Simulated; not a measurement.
# SiH4O (singlet): the correlation ladder at scale of all distances = 1.742, cc-pVDZ

How much of the correlation energy of SiH4O (singlet) does each wave-function method recover here?

Computed with an electronic-structure code, Gaussian basis. Level: cc-pVDZ, core rule «outside noble gas», up to 6 orbitals frozen.

The runs, in order: UHF; CCSD(T) on RHF; CCSD(T) on UHF; BCCD(T) on RHF; CISD; CCSDT(Q) on RHF; CCSDT(Q) on UHF; CASSCF and MRCISD+Q, 2 electrons in 2 orbitals; CASSCF and NEVPT2, 2 electrons in 2 orbitals.

25 further runs of the same task are left out: 24 that didn't finish, 1 set aside as unsound or not needed.

## 1. The system

The geometry derives from a PBE0/def2-TZVP stationary point (not a proven minimum). All distances are scaled together.

6 atoms, charge 0, spin multiplicity 1.

Atoms are counted from 1 here; the program's logs count them from 0.

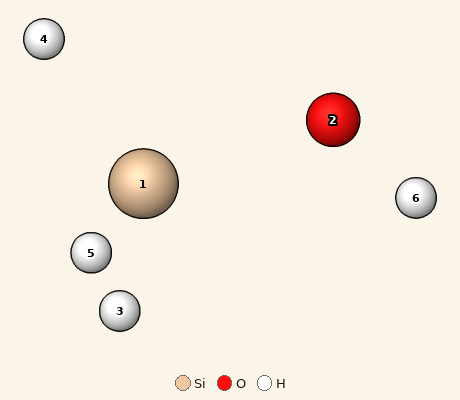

The geometry (silicon light orange, oxygen red, hydrogen white); atoms are numbered from 1 in the order of the file.

In the tables R marks a restricted determinant and U an unrestricted one; 'pair' is the active space of 2 electrons in 2 orbitals; energies count from the table's Hartree-Fock row.

## 2. UHF

Contents of in.yaml:

```yaml
crystal:
  periodic: [false, false, false]
  atoms:
    - {symbol: Si, position_ang: [0.000000, -0.043230, 0.975532]}
    - {symbol: O, position_ang: [0.000000, 0.168307, -1.887346]}
    - {symbol: H, position_ang: [2.096608, -1.299975, 1.842623]}
    - {symbol: H, position_ang: [0.000000, 2.378030, 1.863867]}
    - {symbol: H, position_ang: [-2.096608, -1.299975, 1.842623]}
    - {symbol: H, position_ang: [0.000000, -1.245105, -2.773067]}
basis:
  gaussian: {orbitals: cc-pVDZ}
magnetization: {spin_polarized: true, initial_magnetization: 0}
hamiltonian: {xc: hf}
output: {orbitals: {seedname: orbitals}}
```

The run is started by

```
dft run in.yaml --threads 1 --pin off --events-out ev --progress --plain --max-ram 2393MiB
```

The log of the run, shortened:

```text
Functional definition: HF
  name "HF"
  cite "Fock, Z. Phys. 61, 126 (1930) doi:10.1007/BF01340294"
  parent pbe
[...]
492 factors; integrals over basis functions are off by at most 1.1e-3 eV
[...]
mean field -9950.37769232 eV, -365.6696355845 hartree, gradient 3.3e-6 eV, S^2 3.119783; 13 other end points of the search recorded, 0 dependent functions left out
reference -9950.37769232 eV, -365.6696355845 hartree; 13, 13 occupied and 39, 39 virtual orbitals, 492 factors
Total energy: -9950.37769232 eV, -365.6696355845 hartree
```

Run time: 5.5 s. Hardware: 1 thread of Arm Neoverse V1, shared host.

From the report: ⟨S²⟩ of the determinant 3.120 (pure singlet: 0.00). The determinant is far from a pure spin state, so its energy mixes those of several spin states (harmless only where they are near-degenerate, as at dissociation).

The unrestricted solution breaks the spin symmetry, so the restricted determinant is unstable here.

## 3. CCSD(T) on RHF

Edit in.yaml of step 2 so:

```diff
@@ -11,4 +11,3 @@
   gaussian: {orbitals: cc-pVDZ}
-magnetization: {spin_polarized: true, initial_magnetization: 0}
-hamiltonian: {xc: hf}
-output: {orbitals: {seedname: orbitals}}
+magnetization: {spin_polarized: false}
+correlation: {method: ccsd_t, electrons: outside_noble_gas}
```

The command is unchanged.

The log of the run, shortened:

```text
Functional definition: HF
  name "HF"
  cite "Fock, Z. Phys. 61, 126 (1930) doi:10.1007/BF01340294"
  parent pbe
[...]
492 factors; integrals over basis functions are off by at most 1.1e-3 eV
[...]
mean field -9943.52982854 eV, -365.4179812322 hartree, gradient 2.9e-6 eV, S^2 0.000000; 1 other end points of the search recorded, 0 dependent functions left out; unrestricted orbitals would lower it
[...]
unrestricted determinant -9950.37769232 eV, -365.6696355845 hartree, S^2 3.1198
6 core orbitals not correlated: weight in the atoms' cores, before any rotation towards them, 1.000 or more for the frozen orbitals, at most 0.000 for the correlated occupied ones
reference -9943.52982854 eV, -365.4179812322 hartree; 7, 7 occupied and 39, 39 virtual orbitals, 492 factors
second order -11.49239054 eV of doubles, -0.00000000 eV of singles
cycle   1  -10.98050917 eV  change    4.9e-1 eV  update   3.2e-1
[...]
cycle  19  -13.01476577 eV  change   -2.7e-6 eV  update   1.2e-5
perturbative correction -1.38734482 eV, -0.0509839817 hartree
WARN: these amplitudes may be one of several solutions (largest doubles amplitude 0.23, level shift 0.03 eV)
Total energy: -9957.93193912 eV, -365.9472490340 hartree
```

Wall time 5.5 s (1 thread of Arm Neoverse V1, shared host).

From the report: correlation -14.4021 eV; T1 0.058; largest double amplitude 0.23. The report flags that the cluster equations may have other roots.

## 4. CCSD(T) on UHF

Edit in.yaml of step 3 so:

```diff
@@ -11,3 +11,3 @@
   gaussian: {orbitals: cc-pVDZ}
-magnetization: {spin_polarized: false}
+magnetization: {spin_polarized: true, initial_magnetization: 0}
 correlation: {method: ccsd_t, electrons: outside_noble_gas}
```

The command is unchanged.

The log of the run, shortened:

```text
Functional definition: HF
  name "HF"
  cite "Fock, Z. Phys. 61, 126 (1930) doi:10.1007/BF01340294"
  parent pbe
[...]
492 factors; integrals over basis functions are off by at most 1.1e-3 eV
[...]
mean field -9950.37769232 eV, -365.6696355845 hartree, gradient 1.7e-6 eV, S^2 3.119783; 28 other end points of the search recorded, 0 dependent functions left out
determinant -9950.37769232 eV, -365.6696355845 hartree, with singles and doubles -9957.09321992 eV, -365.9164266718 hartree
determinant -9950.17644760 eV, -365.6622399773 hartree, with singles and doubles -9956.76511056 eV, -365.9043688755 hartree
determinant -9950.11238677 eV, -365.6598857852 hartree, with singles and doubles -9956.92930655 eV, -365.9104029665 hartree
determinant -9949.99052861 eV, -365.6554075805 hartree, with singles and doubles -9956.80865257 eV, -365.9059690146 hartree
[...]
determinant -9949.58263688 eV, -365.6404178361 hartree, with singles and doubles -9957.19118179 eV, -365.9200267040 hartree
determinant -9949.43243892 eV, -365.6348981630 hartree, with singles and doubles -9957.01910440 eV, -365.9137029767 hartree
determinant -9948.94578353 eV, -365.6170139069 hartree, with singles and doubles -9957.12699284 eV, -365.9176678037 hartree
determinant -9948.94578353 eV, -365.6170139069 hartree, with singles and doubles -9957.29668361 eV, -365.9239038246 hartree
6 core orbitals not correlated: weight in the atoms' cores, before any rotation towards them, 1.000 or more for the frozen orbitals, at most 0.000 for the correlated occupied ones
reference -9950.37769232 eV, -365.6696355845 hartree; 7, 7 occupied and 39, 39 virtual orbitals, 492 factors
second order -4.78280511 eV of doubles, -0.00000000 eV of singles
cycle   1  -6.92886212 eV  change   -1.6e-6 eV  update   4.3e-6
perturbative correction -0.31084464 eV, -0.0114233299 hartree
Total energy: -9957.61739908 eV, -365.9356899006 hartree
```

It took 41 s on 1 thread of Arm Neoverse V1, shared host.

From the report: ⟨S²⟩ of the determinant 3.120 (pure singlet: 0.00); correlation -7.2397 eV; T1 0.093; largest double amplitude 0.19. The determinant is far from a pure spin state, so its energy mixes those of several spin states (harmless only where they are near-degenerate, as at dissociation).

## 5. BCCD(T) on RHF

Edit in.yaml of step 4 so:

```diff
@@ -11,3 +11,3 @@
   gaussian: {orbitals: cc-pVDZ}
-magnetization: {spin_polarized: true, initial_magnetization: 0}
-correlation: {method: ccsd_t, electrons: outside_noble_gas}
+magnetization: {spin_polarized: false}
+correlation: {method: bccd_t, electrons: outside_noble_gas}
```

The command is unchanged.

The log of the run, shortened:

```text
Functional definition: HF
  name "HF"
  cite "Fock, Z. Phys. 61, 126 (1930) doi:10.1007/BF01340294"
  parent pbe
[...]
492 factors; integrals over basis functions are off by at most 1.1e-3 eV
[...]
mean field -9943.52982854 eV, -365.4179812322 hartree, gradient 2.9e-6 eV, S^2 0.000000; 1 other end points of the search recorded, 0 dependent functions left out; unrestricted orbitals would lower it
[...]
unrestricted determinant -9950.37769232 eV, -365.6696355845 hartree, S^2 3.1198
6 core orbitals not correlated: weight in the atoms' cores, before any rotation towards them, 1.000 or more for the frozen orbitals, at most 0.000 for the correlated occupied ones
reference -9943.52982854 eV, -365.4179812322 hartree; 7, 7 occupied and 39, 39 virtual orbitals, 492 factors
second order -11.49239054 eV of doubles, -0.00000000 eV of singles
cycle   1  -10.84283693 eV  change    6.3e-1 eV  update   3.2e-1
[...]
cycle  26  -12.92756188 eV  change    3.6e-6 eV  update   6.5e-6
perturbative correction -1.41508042 eV, -0.0520032462 hartree
WARN: these amplitudes may be one of several solutions (largest doubles amplitude 0.21, level shift 0.03 eV)
Total energy: -9957.87247084 eV, -365.9450636149 hartree
```

Run time: 5.5 s. Hardware: 1 thread of Arm Neoverse V1, shared host.

From the report: correlation -14.3426 eV; largest double amplitude 0.21. The report flags that the cluster equations may have other roots.

## 6. CISD

Edit in.yaml of step 5 so:

```diff
@@ -11,3 +11,2 @@
   gaussian: {orbitals: cc-pVDZ}
-magnetization: {spin_polarized: false}
-correlation: {method: bccd_t, electrons: outside_noble_gas}
+correlation: {active_space: {ras: {orbitals: [7, 0, 39], electrons: 14, max_holes: 2, max_particles: 2}, fixed_orbitals: true}}
```

Launched as before.

The log of the run:

```text
Functional definition: HF
  name "HF"
  cite "Fock, Z. Phys. 61, 126 (1930) doi:10.1007/BF01340294"
  parent pbe
  exchange = exact_x
  correlation = 0
492 factors; integrals over basis functions are off by at most 1.1e-3 eV
mean field evaluation 1: about -9934.9153 eV, gradient 5.3e1 eV
mean field evaluation 2: about -9934.9155 eV, gradient 5.3e1 eV
mean field evaluation 4: about -9941.1777 eV, gradient 2.4e1 eV
mean field evaluation 8: about -9943.5162 eV, gradient 1.0e0 eV
mean field evaluation 16: about -9939.9169 eV, gradient 9.0e0 eV
mean field evaluation 32: about -9938.4448 eV, gradient 1.0e1 eV
mean field -9943.52982854 eV, -365.4179812322 hartree, gradient 2.9e-6 eV, S^2 0.000000; 1 other end points of the search recorded, 0 dependent functions left out
reference -9943.52982854 eV, -365.4179812322 hartree; 13, 13 occupied and 39, 39 virtual orbitals, 492 factors
state -9953.69729789 eV, -365.7916288393 hartree
Total energy: -9953.69729789 eV, -365.7916288393 hartree
```

It took 2.3 s on 1 thread of Arm Neoverse V1, shared host.

From the report: 53,964 determinants.

## 7. CCSDT(Q) on RHF

Edit in.yaml of step 6 so:

```diff
@@ -11,2 +11,3 @@
   gaussian: {orbitals: cc-pVDZ}
-correlation: {active_space: {ras: {orbitals: [7, 0, 39], electrons: 14, max_holes: 2, max_particles: 2}, fixed_orbitals: true}}
+magnetization: {spin_polarized: false}
+correlation: {method: ccsdt_q, electrons: outside_noble_gas}
```

Launched as before.

The log of the run, shortened:

```text
Functional definition: HF
  name "HF"
  cite "Fock, Z. Phys. 61, 126 (1930) doi:10.1007/BF01340294"
  parent pbe
[...]
905 factors; integrals over basis functions are off by at most 2.5e-7 eV
[...]
mean field -9943.52984659 eV, -365.4179818956 hartree, gradient 3.0e-6 eV, S^2 0.000000; 1 other end points of the search recorded, 0 dependent functions left out; unrestricted orbitals would lower it
[...]
unrestricted determinant -9950.37777952 eV, -365.6696387889 hartree, S^2 3.1198
6 core orbitals not correlated: weight in the atoms' cores, before any rotation towards them, 1.000 or more for the frozen orbitals, at most 0.000 for the correlated occupied ones
reference -9943.52984659 eV, -365.4179818956 hartree; 7, 7 occupied and 39, 39 virtual orbitals, 905 factors
second order -11.49258013 eV of doubles, -0.00000000 eV of singles
cycle   1  -10.98056958 eV  change    4.9e-1 eV  update   3.4e-1
[...]
cycle  45  -14.40494243 eV  change   -3.2e-7 eV  update   7.3e-7
perturbative correction -0.37187790 eV, -0.0136662607 hartree
WARN: these amplitudes may be one of several solutions (largest doubles amplitude 0.35, level shift 0.03 eV)
Total energy: -9958.30666692 eV, -365.9610200265 hartree
```

Wall time 42 s (1 thread of Arm Neoverse V1, shared host); peak memory 0.34 GiB.

From the report: correlation -14.7768 eV; T1 0.070; largest double amplitude 0.35. The report flags that the cluster equations may have other roots.

## 8. CCSDT(Q) on UHF

Edit in.yaml of step 7 so:

```diff
@@ -11,3 +11,3 @@
   gaussian: {orbitals: cc-pVDZ}
-magnetization: {spin_polarized: false}
+magnetization: {spin_polarized: true, initial_magnetization: 0}
 correlation: {method: ccsdt_q, electrons: outside_noble_gas}
```

Launched as before.

The log of the run, shortened:

```text
Functional definition: HF
  name "HF"
  cite "Fock, Z. Phys. 61, 126 (1930) doi:10.1007/BF01340294"
  parent pbe
[...]
905 factors; integrals over basis functions are off by at most 2.5e-7 eV
[...]
mean field -9950.37777952 eV, -365.6696387889 hartree, gradient 1.9e-6 eV, S^2 3.119790; 28 other end points of the search recorded, 0 dependent functions left out
determinant -9950.37777952 eV, -365.6696387889 hartree, with singles and doubles -9957.09331403 eV, -365.9164301304 hartree
determinant -9950.11248750 eV, -365.6598894872 hartree, with singles and doubles -9956.92938820 eV, -365.9104059671 hartree
determinant -9949.99064452 eV, -365.6554118401 hartree, with singles and doubles -9956.80874612 eV, -365.9059724527 hartree
determinant -9949.63179112 eV, -365.6422242209 hartree, with singles and doubles -9956.16378407 eV, -365.8822705345 hartree
[...]
determinant -9949.43254569 eV, -365.6349020865 hartree, with singles and doubles -9957.01919884 eV, -365.9137064473 hartree
determinant -9948.94586640 eV, -365.6170169527 hartree, with singles and doubles -9957.12709703 eV, -365.9176716327 hartree
determinant -9948.94586640 eV, -365.6170169527 hartree, with singles and doubles -9957.29679360 eV, -365.9239078666 hartree
6 core orbitals not correlated: weight in the atoms' cores, before any rotation towards them, 1.000 or more for the frozen orbitals, at most 0.000 for the correlated occupied ones
reference -9950.37777952 eV, -365.6696387889 hartree; 7, 7 occupied and 39, 39 virtual orbitals, 905 factors
second order -4.78283679 eV of doubles, -0.00000000 eV of singles
cycle   1  -5.55166948 eV  change   -7.7e-1 eV  update   1.0e-1
[...]
cycle  59  -7.46870424 eV  change    1.4e-6 eV  update   1.7e-6
perturbative correction -0.04405073 eV, -0.0016188345 hartree
Total energy: -9957.89053448 eV, -365.9457274416 hartree
```

Wall time 3.6 min (1 thread of Arm Neoverse V1, shared host); peak memory 0.7 GiB.

From the report: ⟨S²⟩ of the determinant 3.120 (pure singlet: 0.00); correlation -7.5128 eV; T1 0.118; largest double amplitude 0.25. The determinant is far from a pure spin state, so its energy mixes those of several spin states (harmless only where they are near-degenerate, as at dissociation).

## 9. CASSCF and MRCISD+Q, 2 electrons in 2 orbitals

Edit in.yaml of step 8 so:

```diff
@@ -11,3 +11,2 @@
   gaussian: {orbitals: cc-pVDZ}
-magnetization: {spin_polarized: true, initial_magnetization: 0}
-correlation: {method: ccsdt_q, electrons: outside_noble_gas}
+correlation: {method: fic_mrcisd_q, electrons: outside_noble_gas, active_space: {window: {electrons: 2, orbitals: 2}}}
```

Same command.

The log of the run, shortened:

```text
Functional definition: HF
  name "HF"
  cite "Fock, Z. Phys. 61, 126 (1930) doi:10.1007/BF01340294"
  parent pbe
[...]
492 factors; integrals over basis functions are off by at most 1.1e-3 eV
[...]
mean field -9943.52982854 eV, -365.4179812322 hartree, gradient 2.9e-6 eV, S^2 0.000000; 1 other end points of the search recorded, 0 dependent functions left out; unrestricted orbitals would lower it
reference -9943.52982854 eV, -365.4179812322 hartree; 13, 13 occupied and 39, 39 virtual orbitals, 492 factors
state -9946.99376395 eV, -365.5452785106 hartree
contracted CI cycle   1: correlation 0.00000000 eV, 0.0000000000 hartree, residual 2.52e1 eV
contracted CI cycle   2: correlation -7.86203509 eV, -0.2889244603 hartree, residual 4.28e0 eV
contracted CI cycle   3: correlation -8.23984887 eV, -0.3028088609 hartree, residual 1.55e0 eV
contracted CI cycle   4: correlation -8.28031050 eV, -0.3042957982 hartree, residual 5.29e-1 eV
contracted CI cycle   5: correlation -8.28554313 eV, -0.3044880938 hartree, residual 2.01e-1 eV
contracted CI cycle   6: correlation -8.28629471 eV, -0.3045157139 hartree, residual 7.55e-2 eV
contracted CI cycle   7: correlation -8.28643301 eV, -0.3045207965 hartree, residual 3.48e-2 eV
contracted CI cycle   8: correlation -8.28646572 eV, -0.3045219983 hartree, residual 1.74e-2 eV
contracted CI cycle   9: correlation -8.28647335 eV, -0.3045222788 hartree, residual 8.40e-3 eV
contracted CI cycle  10: correlation -8.28647501 eV, -0.3045223398 hartree, residual 3.78e-3 eV
contracted CI cycle  11: correlation -8.28647534 eV, -0.3045223519 hartree, residual 1.75e-3 eV
state -9946.99376395 eV, -365.5452785106 hartree; corrected -9957.08522661 eV, -365.9161329233 hartree
Total energy: -9957.08522661 eV, -365.9161329233 hartree
```

Run time: 2.9 s. Hardware: 1 thread of Arm Neoverse V1, shared host.

From the report: 4 determinants; active occupations 1.07, 0.93.

## 10. CASSCF and NEVPT2, 2 electrons in 2 orbitals

Edit in.yaml of step 9 so:

```diff
@@ -11,2 +11,2 @@
   gaussian: {orbitals: cc-pVDZ}
-correlation: {method: fic_mrcisd_q, electrons: outside_noble_gas, active_space: {window: {electrons: 2, orbitals: 2}}}
+correlation: {method: sc_nevpt2, electrons: outside_noble_gas, active_space: {window: {electrons: 2, orbitals: 2}}}
```

The command is unchanged.

The log of the run:

```text
Functional definition: HF
  name "HF"
  cite "Fock, Z. Phys. 61, 126 (1930) doi:10.1007/BF01340294"
  parent pbe
  exchange = exact_x
  correlation = 0
492 factors; integrals over basis functions are off by at most 1.1e-3 eV
mean field evaluation 1: about -9934.9153 eV, gradient 5.3e1 eV
mean field evaluation 2: about -9934.9155 eV, gradient 5.3e1 eV
mean field evaluation 4: about -9941.1777 eV, gradient 2.4e1 eV
mean field evaluation 8: about -9943.5162 eV, gradient 1.0e0 eV
mean field evaluation 16: about -9939.9169 eV, gradient 9.0e0 eV
mean field evaluation 32: about -9938.4448 eV, gradient 1.0e1 eV
mean field -9943.52982854 eV, -365.4179812322 hartree, gradient 2.9e-6 eV, S^2 0.000000; 1 other end points of the search recorded, 0 dependent functions left out; unrestricted orbitals would lower it
reference -9943.52982854 eV, -365.4179812322 hartree; 13, 13 occupied and 39, 39 virtual orbitals, 492 factors
state -9946.99376395 eV, -365.5452785106 hartree
state -9946.99376395 eV, -365.5452785106 hartree; corrected -9954.90330578 eV, -365.8359488114 hartree
Total energy: -9954.90330578 eV, -365.8359488114 hartree
```

It took 2.4 s on 1 thread of Arm Neoverse V1, shared host.

From the report: 4 determinants; active occupations 1.07, 0.93.

## 11. Misses and costs

No level here is safe as a reference; RCCSDT(Q) serves as a yardstick only. Rows without a time come out of other runs: HF, MP2 and CCSD of CCSD(T), CCSDT of CCSDT(Q), CASSCF and MRCISD of the multireference runs.

Differences are taken before rounding.

```
       method  energy from the lowest RHF (kJ/mol)  from RCCSDT(Q) (kJ/mol)     time
          RHF                                  0.0                  +1425.7         
          UHF                               -660.7                   +765.0         
         RMP2                              -1108.8                   +316.9         
         UMP2                              -1122.2                   +303.6         
         CISD                               -981.0                   +444.7    2.3 s
        RCCSD                              -1255.7                   +170.0         
        UCCSD                              -1329.3                    +96.5         
     RCCSD(T)                              -1389.6                    +36.2    5.5 s
     UCCSD(T)                              -1359.2                    +66.5     41 s
      BCCD(T)                              -1383.9                    +41.9    5.5 s
       RCCSDT                              -1389.9                    +35.9         
       UCCSDT                              -1381.3                    +44.4         
    RCCSDT(Q)                              -1425.7                        0     42 s
    UCCSDT(Q)                              -1385.6                    +40.2  3.6 min
  CASSCF pair                               -334.2                  +1091.5         
  NEVPT2 pair                              -1097.4                   +328.4    2.4 s
  MRCISD pair                              -1133.7                   +292.0         
MRCISD+Q pair                              -1307.9                   +117.9    2.9 s
```

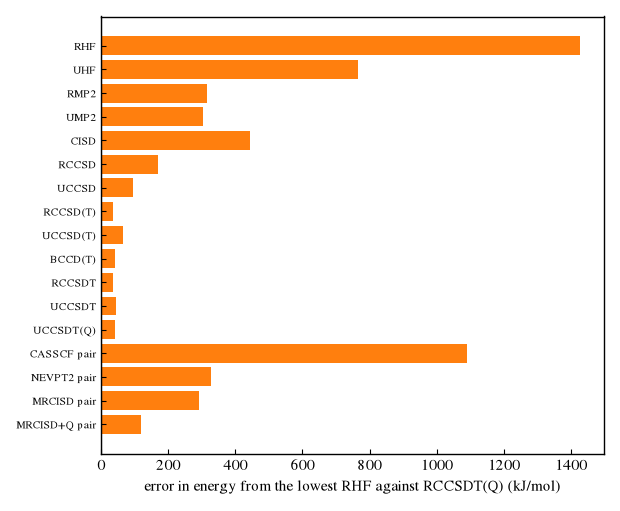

How far each level lands from RCCSDT(Q).

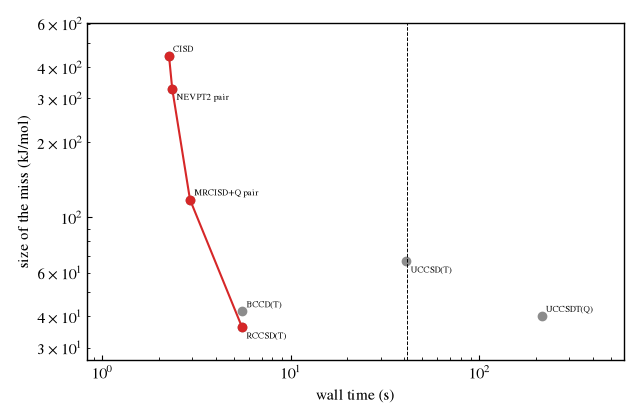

Miss against cost. Red marks the levels that no quicker level drawn beats (of those quicker than the yardstick), and the dashed line is the time of RCCSDT(Q). Times are from a shared host.

The program flags RCCSD(T), BCCD(T), RCCSDT(Q) as in doubt (see the logs), so the zero of the table is itself unsure.

## 12. Summary of results

| quantity | value |
| --- | --- |
| RCCSDT(Q) below the RHF energy | -14.7768 eV |
| RMP2 from RCCSDT(Q) | +316.9 kJ/mol |
| UMP2 from RCCSDT(Q) | +303.6 kJ/mol |
| RCCSD from RCCSDT(Q) | +170.0 kJ/mol |
| RCCSD(T) from RCCSDT(Q) | +36.2 kJ/mol |
| UCCSD(T) from RCCSDT(Q) | +66.5 kJ/mol |
| UCCSDT(Q) from RCCSDT(Q) | +40.2 kJ/mol |
| NEVPT2 pair from RCCSDT(Q) | +328.4 kJ/mol |
| MRCISD+Q pair from RCCSDT(Q) | +117.9 kJ/mol |
| T1 diagnostic | 0.058 |

In words: RCCSD(T) misses by +36.2 kJ/mol, 2.5 % of the correlation energy. CCSD(T) misses by +36.2 kJ/mol on the restricted determinant and by +66.5 kJ/mol on the unrestricted one; the two need not hold the same state or core. Warnings: restricted reference is unstable; spin contamination; large T1 diagnostic.
